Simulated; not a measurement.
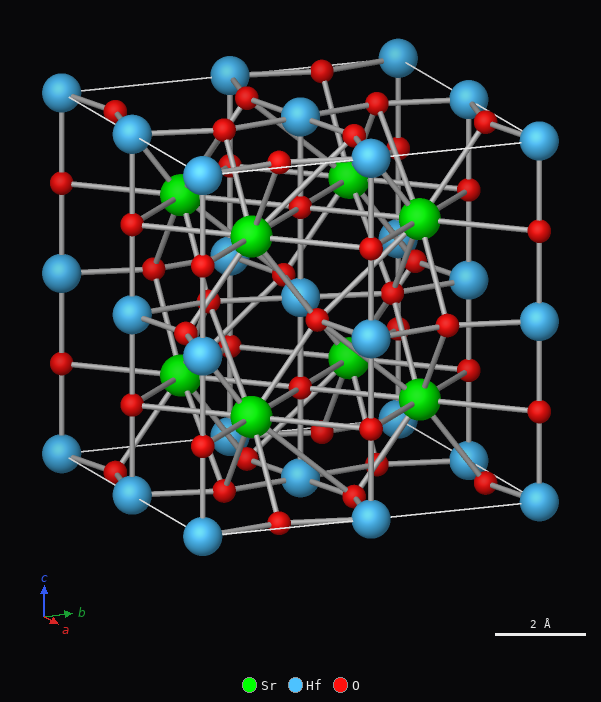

The structure (ball-and-stick view of the cell of the calculation, seen slightly off an axis).

# Run report: SrHfO3, single-point calculation

- system: SrHfO3 (I4/mcm, 40 atoms in the cell)
- method: DFT PBE, scalar-relativistic, plane waves, PAW, no spin polarisation

The structure derives from a Materials Project entry. It belongs to a series of runs on one base structure; here: the perfect crystal in a cell of 40 atoms.

Input file
```yaml
crystal:
  lattice:
    - [5.7883489334, -5.7883489334, 0.0]
    - [-5.7883489334, -5.7883489334, 0.0]
    - [0.0, 0.0, -8.3499071478]
  atoms:
    - { symbol: Sr, position: [0.25, 0.25, 0.25] }
    - { symbol: Sr, position: [0.75, 0.25, 0.75] }
    - { symbol: Sr, position: [0.75, 0.75, 0.25] }
    - { symbol: Sr, position: [0.25, 0.75, 0.75] }
    - { symbol: Sr, position: [0.75, 0.25, 0.25] }
    - { symbol: Sr, position: [0.25, 0.25, 0.75] }
    - { symbol: Sr, position: [0.25, 0.75, 0.25] }
    - { symbol: Sr, position: [0.75, 0.75, 0.75] }
    - { symbol: Hf, position: [0.0, 0.5, 1.0] }
    - { symbol: Hf, position: [0.5, 0.5, 0.5] }
    - { symbol: Hf, position: [0.5, 1.0, 1.0] }
    - { symbol: Hf, position: [0.0, 1.0, 0.5] }
    - { symbol: Hf, position: [0.5, 0.5, 0.0] }
    - { symbol: Hf, position: [0.0, 0.5, 0.5] }
    - { symbol: Hf, position: [0.0, 1.0, 1.0] }
    - { symbol: Hf, position: [0.5, 1.0, 0.5] }
    - { symbol: O, position: [0.75, 0.0547471171, 0.5] }
    - { symbol: O, position: [0.25, 0.0547471171, 0.0] }
    - { symbol: O, position: [0.25, 0.5547471171, 0.5] }
    - { symbol: O, position: [0.75, 0.5547471171, 0.0] }
    - { symbol: O, position: [0.0547471171, 0.25, 0.5] }
    - { symbol: O, position: [0.5547471171, 0.25, 0.0] }
    - { symbol: O, position: [0.5547471171, 0.75, 0.5] }
    - { symbol: O, position: [0.0547471171, 0.75, 0.0] }
    - { symbol: O, position: [0.9452528829, 0.25, 1.0] }
    - { symbol: O, position: [0.4452528829, 0.25, 0.5] }
    - { symbol: O, position: [0.4452528829, 0.75, 1.0] }
    - { symbol: O, position: [0.9452528829, 0.75, 0.5] }
    - { symbol: O, position: [0.25, 0.4452528829, 1.0] }
    - { symbol: O, position: [0.75, 0.4452528829, 0.5] }
    - { symbol: O, position: [0.75, 0.9452528829, 1.0] }
    - { symbol: O, position: [0.25, 0.9452528829, 0.5] }
    - { symbol: O, position: [0.0, 0.5, 0.75] }
    - { symbol: O, position: [0.5, 0.5, 0.25] }
    - { symbol: O, position: [0.5, 1.0, 0.75] }
    - { symbol: O, position: [0.0, 1.0, 0.25] }
    - { symbol: O, position: [0.0, 0.5, 0.25] }
    - { symbol: O, position: [0.5, 0.5, 0.75] }
    - { symbol: O, position: [0.5, 1.0, 0.25] }
    - { symbol: O, position: [0.0, 1.0, 0.75] }
basis:
  ecutwfc: 420
  xc_grid: 2
kpoints:
  mp_grid: { grid: [2, 2, 2], shift: [0.5, 0.5, 0.5] }
hamiltonian:
  xc: pbe
scf:
  occupations: { method: gaussian, width: 0.02 }
output:
  forces: true
  stress: true
  eigenvalues: true
  write_density: true
  write_potential: true
  elf: true
  volumetric_format: npy
```

Run on 8 threads of Arm Neoverse V1, 24 GiB of memory available, shared host.

Run as:
```bash
dft run input.yaml --threads 8 --pin off --max-ram 16384MiB --backend cpu --events-out ev --progress --plain --runs-dir out
```

Log
```
Engine: dft, aarch64-unknown-linux-gnu
Pseudopotentials: kind: paw
Pseudopotential: Sr, paw, valence charge 10, recommended cutoff 420 eV (normal), Sr.paw
Pseudopotential: Hf, paw, valence charge 26, recommended cutoff 420 eV (normal), Hf.paw
Pseudopotential: O, paw, valence charge 6, recommended cutoff 420 eV (normal), O.paw
Functional definition: PBE
  parameter kappa = 0.804
  parameter beta = 0.06672455060314922
  exchange = pbe_x(kappa = kappa, mu = beta*pi^2/3)
  correlation = pbe_c(beta = beta)
Crystal: 40 atoms, lattice volume = 559.527 Å³
Basis set: ecut = 420 eV, 10955 PW (Γ), exchange–correlation on 120×120×120 points (8 copies of the dense FFT grid, shifted against one another)
Bands: 260, of which v1, the nominal top of the filled ones, is band 216 counted from 1 (215 counted from 0)
Symmetry: 64 space group operations
Space group: I4/mcm (ITA 140), of the structure as read, at distance tolerance 8.2e-5 Å
k-points: 1 of 8
Non-local potential: Sr, projectors of the file, l = 0: 3, l = 1: 2, l = 2: 2
Non-local potential: Hf, projectors of the file, l = 0: 3, l = 1: 2, l = 2: 2, l = 3: 3
Non-local potential: O, projectors of the file, l = 0: 2, l = 1: 2, l = 2: 1
PAW form: soft (Blöchl's): semilocal exchange-correlation on the pseudo side does not see the compensation charge
PAW one-centre angular grid: Sr, 110 points (default); XC on 64 Gauss nodes
PAW one-centre angular grid: Hf, 590 points (default); XC on 64 Gauss nodes
PAW one-centre angular grid: O, 110 points (default); XC on 64 Gauss nodes
Initial density: superposition of atomic densities (neutral atoms: chi_scale 0, normalization atom), corrected by the library's trained network
Initial wavefunctions: pseudopotential atomic-orbital guess
Functional: x = pbe(κ = 0.804, μ = 0.2195149727645171), c = pbe(β = 0.06672455060314922)
SCF iter   1: F=—  HF=-167816.849963 eV  |F-HF|=—  |Δ(HF+E_count)|=         —  Δρ=1.28e-3  dr2=5.03e-3  ethr=1.77e-3  ⟨swp⟩=7.0  Hψ=1043  notcnv=0  defer=20
preconditioner: auto → Resta (q_TF=auto, 2.613 Å⁻¹)  ε∞=4.4  [insulator: Δε(μ)=4.778 eV  Ē_g=16.975 eV  σ=0.020 eV  W_gap=1.00  n_scr=170 (ndim 8)  ℏωp=31.4 eV  f_vac=0.014  D(μ)=0.00/eV (n_scr^D=0)  ε∞_Penn≈4.4]
SCF iter   2: F=—  HF=-167816.887268 eV  |F-HF|=—  |Δ(HF+E_count)|=   3.73e-2  Δρ=6.08e-4  dr2=1.17e-3  ethr=1.16e-6  ⟨swp⟩=3.0  Hψ=693  notcnv=0  defer=35
SCF iter   3: F=—  HF=-167816.888470 eV  |F-HF|=—  |Δ(HF+E_count)|=   1.20e-3  Δρ=3.06e-4  dr2=2.75e-4  ethr=2.70e-7  ⟨swp⟩=2.0  Hψ=398  notcnv=0  defer=35
SCF iter   4: F=—  HF=-167816.888684 eV  |F-HF|=—  |Δ(HF+E_count)|=   2.13e-4  Δρ=1.18e-4  dr2=6.53e-5  ethr=6.37e-8  ⟨swp⟩=2.0  Hψ=398  notcnv=0  defer=35
SCF iter   5: F=—  HF=-167816.888841 eV  |F-HF|=—  |Δ(HF+E_count)|=   1.57e-4  Δρ=4.10e-5  dr2=8.30e-6  ethr=1.51e-8  ⟨swp⟩=2.0  Hψ=422  notcnv=0  defer=35
SCF iter   6: F=—  HF=-167816.888846 eV  |F-HF|=—  |Δ(HF+E_count)|=   4.39e-6  Δρ=2.22e-5  dr2=2.50e-6  ethr=1.92e-9  ⟨swp⟩=2.0  Hψ=397  notcnv=0  defer=35
SCF iter   7: F=-167816.888845 eV  HF=-167816.888845 eV  |F-HF|=2.62e-8  |Δ(HF+E_count)|=   3.55e-7  Δρ=3.19e-6  dr2=6.01e-8  ethr=2.31e-11  ⟨swp⟩=17.0  Hψ=2511  notcnv=0
SCF 1 converged in 7 iterations: F = -167816.888845 eV  dr2 = 6.01e-8
  greatest PAW one-centre occupation: 0.999 electrons in one spin orbital (limit 2), on the Hf atom at site 15 (counted from 0), in its partial waves of l = 0
SCF converged after 7 iterations
Free energy (F): -167816.888845 eV
Harris-Foulkes:  -167816.888845 eV  (|F-HF|=2.62e-8)
Internal energy: -167816.888845 eV  (E = F + TS)
E sigma→0 (E₀):  -167816.888845 eV
Fermi energy:    12.882024 eV
--- Per-component energies (eV) ---
  E_band       = -1051.124778
  E_kinetic    = 9542.778834
  E_local      = -65210.524025  (includes V_loc(G=0)·N_el)
  E_nonlocal   = -7175.844650
  E_hartree    = 28645.999506
  E_xc         = -5573.136909
  E_vxc        = -5705.443241  (∫ρ·V_xc dr)
  E_paw        = -80772.178269  (= ΣΔE_a)
  E_vpaw       = 10205.850323  (= ΣTr[D̂ρ^β])
  E_aug_tail   = 0.059360  (compensation charges beyond the density's cutoff)
  E_ewald      = -47274.042692
  E_smearing   = -0.000000  (= −TS)
  E_closure    = 0.000000  (closes the sum)
  Σ components = -167816.888845   (vs F -167816.888845, Δ=0.00e0)
--- Forces (eV/Å), atoms counted from 1 ---
  atom   1  Sr     0.00000000     0.00000000    -0.00000000
  atom   2  Sr     0.00000000     0.00000000     0.00000000
  atom   3  Sr     0.00000000    -0.00000000     0.00000000
  atom   4  Sr     0.00000000     0.00000000    -0.00000000
  atom   5  Sr    -0.00000000    -0.00000000    -0.00000000
  atom   6  Sr    -0.00000000     0.00000000     0.00000000
  atom   7  Sr     0.00000000    -0.00000000    -0.00000000
  atom   8  Sr    -0.00000000     0.00000000    -0.00000000
  atom   9  Hf    -0.00000000    -0.00000000    -0.00000000
  atom  10  Hf    -0.00000000    -0.00000000     0.00000000
  atom  11  Hf    -0.00000000    -0.00000000     0.00000000
  atom  12  Hf    -0.00000000     0.00000000    -0.00000000
  atom  13  Hf    -0.00000000     0.00000000     0.00000000
  atom  14  Hf    -0.00000000     0.00000000    -0.00000000
  atom  15  Hf    -0.00000000    -0.00000000    -0.00000000
  atom  16  Hf    -0.00000000     0.00000000     0.00000000
  atom  17  O      0.00123581     0.00123581     0.00000000
  atom  18  O      0.00123581     0.00123581     0.00000000
  atom  19  O      0.00123581     0.00123581     0.00000000
  atom  20  O      0.00123581     0.00123581     0.00000000
  atom  21  O     -0.00123581     0.00123581    -0.00000000
  atom  22  O     -0.00123581     0.00123581    -0.00000000
  atom  23  O     -0.00123581     0.00123581     0.00000000
  atom  24  O     -0.00123581     0.00123581    -0.00000000
  atom  25  O      0.00123581    -0.00123581     0.00000000
  atom  26  O      0.00123581    -0.00123581    -0.00000000
  atom  27  O      0.00123581    -0.00123581    -0.00000000
  atom  28  O      0.00123581    -0.00123581     0.00000000
  atom  29  O     -0.00123581    -0.00123581    -0.00000000
  atom  30  O     -0.00123581    -0.00123581    -0.00000000
  atom  31  O     -0.00123581    -0.00123581    -0.00000000
  atom  32  O     -0.00123581    -0.00123581    -0.00000000
  atom  33  O      0.00000000     0.00000000    -0.00000000
  atom  34  O     -0.00000000    -0.00000000    -0.00000000
  atom  35  O     -0.00000000     0.00000000     0.00000000
  atom  36  O      0.00000000     0.00000000     0.00000000
  atom  37  O      0.00000000    -0.00000000     0.00000000
  atom  38  O     -0.00000000    -0.00000000    -0.00000000
  atom  39  O     -0.00000000     0.00000000    -0.00000000
  atom  40  O      0.00000000     0.00000000     0.00000000
  max |Σ_I F_I| component: 4.40e-18 eV/Å
--- Stress (GPa, compression-positive) ---
       -0.012172      -0.000000       0.000000
       -0.000000      -0.012172       0.000000
        0.000000       0.000000      -0.002114
  P = ⅓ Tr σ = -0.0088 GPa (-0.088 kbar)
--- Band table (eV) ---
  k-point 0: bands = ["-49.1257", "-49.1253", "-49.1251", "-49.1251", "-49.1248", "-49.1248", "-49.1246", "-49.1242", "-21.9964", "-21.9895", "-21.9895", "-21.9895", "-21.9813", "-21.9813", "-21.9813", "-21.9740", "-18.0334", "-18.0326", "-18.0326", "-18.0291", "-18.0061", "-18.0061", "-18.0054", "-18.0054", "-18.0051", "-18.0044", "-18.0020", "-18.0015", "-17.9451", "-17.9422", "-17.9422", "-17.9390", "-17.9130", "-17.9123", "-17.9105", "-17.9100", "-17.9097", "-17.9097", "-17.9068", "-17.9068",
      "-6.0926", "-6.0238", "-6.0238", "-5.9764", "-5.6973", "-5.6881", "-5.6881", "-5.6044", "-5.3794", "-5.3641", "-5.3641", "-5.3205", "-5.2275", "-5.2275", "-5.1693", "-5.1509", "-5.1109", "-5.1109", "-5.0477", "-5.0045", "-4.9853", "-4.9853", "-4.9378", "-4.9329", "-4.1299", "-4.0481", "-4.0326", "-4.0231", "-4.0231", "-3.9388", "-3.9315", "-3.9315", "-3.8656", "-3.8371", "-3.8214", "-3.7993", "-3.7993", "-3.7601", "-3.7365", "-3.7365",
      "-3.7239", "-3.6653", "-3.6588", "-3.6588", "-3.5579", "-3.3944", "-3.3734", "-3.3734", "1.0116", "1.0148", "1.0148", "1.0180", "1.0184", "1.0201", "1.0201", "1.0201", "1.0212", "1.0223", "1.0250", "1.0250", "1.0336", "1.0344", "1.0344", "1.0345", "1.0347", "1.0348", "1.0348", "1.0349", "1.0370", "1.0370", "1.0371", "1.0377", "1.0387", "1.0392", "1.0416", "1.0418", "1.0429", "1.0429", "1.0433", "1.0433",
      "1.0442", "1.0442", "1.0461", "1.0462", "1.0465", "1.0465", "1.0491", "1.0493", "1.0494", "1.0494", "1.0509", "1.0509", "1.0857", "1.0877", "1.0877", "1.0933", "1.0933", "1.0957", "1.0960", "1.0984", "1.0984", "1.0994", "1.1002", "1.1006", "6.9077", "6.9179", "6.9179", "7.0846", "7.0910", "7.1569", "7.1569", "7.2441", "7.2441", "7.3360", "7.3745", "7.3745", "7.4185", "7.4488", "7.4518", "7.5408",
      "7.7516", "7.7517", "8.0230", "8.1276", "8.1276", "8.2215", "8.3031", "8.3031", "8.3453", "8.4080", "8.4365", "8.4365", "8.5396", "8.5941", "8.5941", "8.6382", "8.6382", "8.6383", "8.7331", "8.7698", "8.7900", "8.7900", "8.8027", "9.2499", "9.2622", "9.2692", "9.2800", "9.2800", "9.4885", "9.4885", "9.5128", "9.6981", "9.6981", "9.7459", "9.7614", "9.8017", "9.8017", "9.8154", "9.8781", "9.9309",
      "9.9309", "9.9363", "9.9392", "9.9688", "9.9688", "10.0696", "10.1398", "10.1398", "10.3061", "10.3195", "10.3795", "10.3861", "10.4628", "10.4628", "10.4792", "10.4844", "15.2797", "15.3075", "15.5633", "15.5633", "15.6125", "15.8573", "16.2943", "16.3139", "16.3916", "16.4897", "16.5070", "16.5070", "16.6326", "16.6326", "16.7334", "16.7334", "16.8891", "16.8891", "17.1153", "17.1227", "17.1976", "17.2331", "17.3712", "17.3997",
      "17.4101", "17.4143", "17.4143", "17.4159", "17.7001", "17.7001", "17.9306", "18.0272", "18.0272", "18.0731", "18.1729", "18.1729", "18.1814", "18.3250", "18.3817", "18.3856", "18.3856", "18.3992", "18.6114", "18.6114"]
```

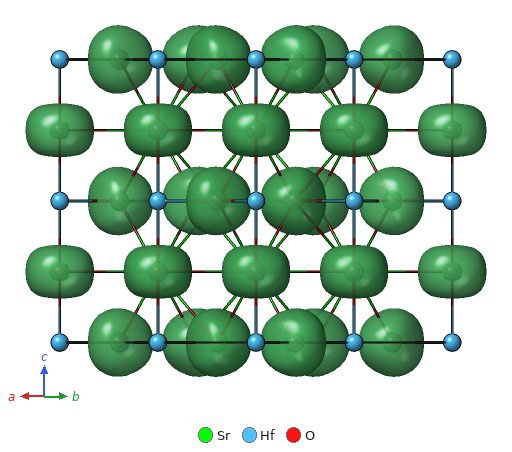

Isosurface of the electron localisation function at 0.6 (green), seen along [110]. Core shells and regions of very low density are left out. Sticks mark near contacts. The outline is the calculation cell. Along the contacts the grid gives the following. Hf–O (2.09 Å): the ELF peaks at about 0.85 in the valence shell of O, 0.6 Å from its nucleus, and drops to about 0.15 between the two atoms. Sr–O (2.63 Å): the ELF is about 0.10 at the midpoint, which marks ionic bonding with no shared pair. The fields are those of the smooth PAW valence density.

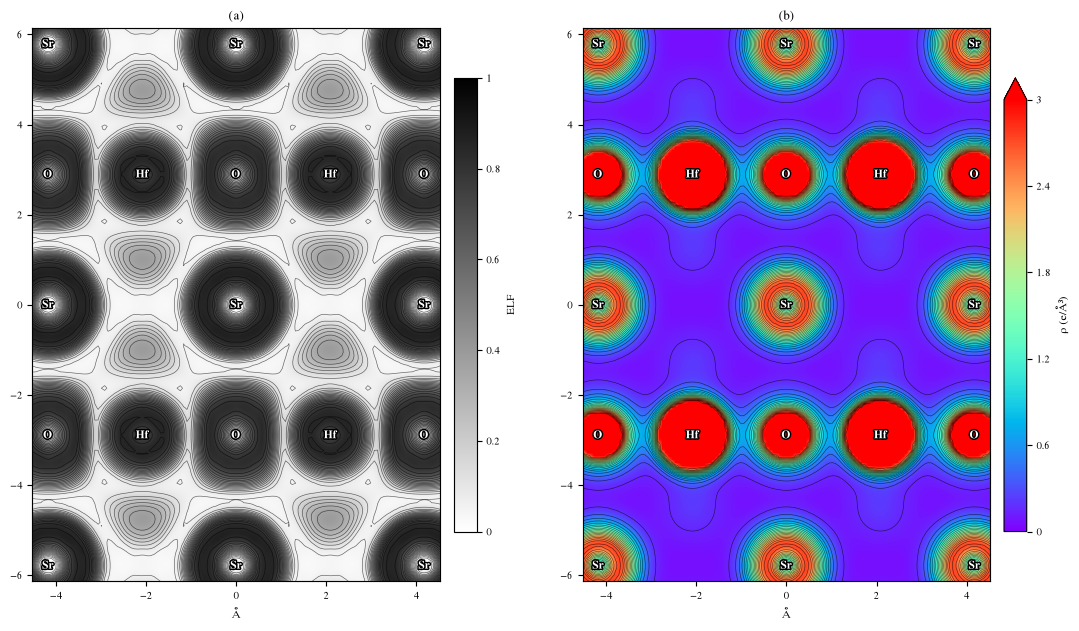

(a) electron localisation function; (b) valence pseudo-density on the (11̄0) plane of the calculation cell. Atoms in the plane: Sr, Hf and O. Hf–O (2.09 Å): ρ at the midpoint is about 0.76 e/Å³; the ELF peaks at about 0.85 in the valence shell of O, 0.6 Å from its nucleus, and drops to about 0.15 between the two atoms. Sr–O (2.89 Å): ρ is about 0.11 e/Å³ halfway; the ELF is about 0.05 at the midpoint (ionic bonding with no shared pair). Away from the nuclei the density in this plane falls to 0.06 e/Å³ at its lowest. The strong features right at Sr and Hf lie inside the PAW spheres (semicore, d or f shells) and say nothing about bonding.

Summary

| quantity | value |
| --- | --- |
| outcome | converged |
| space group (tolerance 0.01 Å) | I4/mcm (140) |
| electrons treated | 432 |
| free energy | −167816.8888 eV |
| Fermi energy | 12.882 eV |
| gap on the k-point mesh | 4.80 eV |
| pressure | −0.01 GPa |
| largest force (length of the vector) | 0.002 eV/Å |
| wall time | 3.3 s (CPU time 21 s) |
| peak memory | 1 GiB |

Notes

Spin–orbit coupling is left out, which matters for Hf.
